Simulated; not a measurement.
# Phonons of Mo, coloured by their Grüneisen parameters

Mo (space group Im3̄m, No. 229), with a = 3.112 Å. Phonons computed with LDA by linear response on a 4 × 4 × 4 mesh of wavevectors (a plane-wave cutoff of 420 eV and 20 × 20 × 20 k-points).

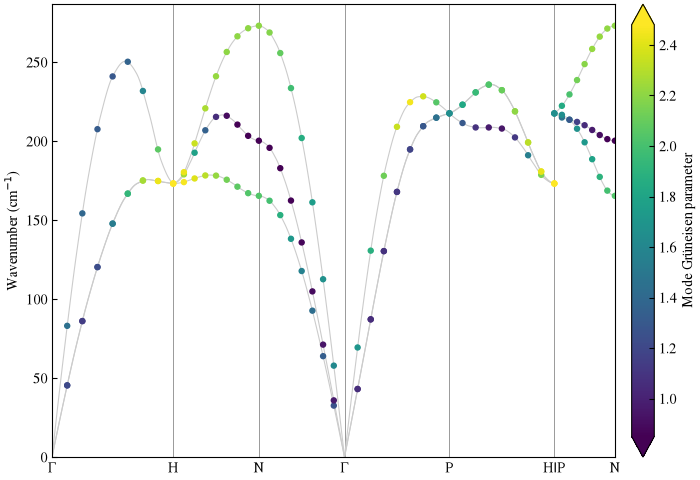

The Grüneisen parameter of a mode, −d ln ω / d ln V, tells how its frequency responds to a change of volume; here it comes from phonons at 98.5 and 101.5 % of the volume. Apart from Γ itself it runs on this path from 0.84 (between N and H, about 25 % of the way from N, 210 cm⁻¹) to 2.48 (at H, 173 cm⁻¹). All the modes shown soften when the crystal expands.

Measured cost: 74 s on 8 threads of Arm Neoverse V1, shared host (DFPT phonons, LDA, Mo, 1 atom, k-mesh 20×20×20, cutoff 420 eV, q-mesh 4×4×4).
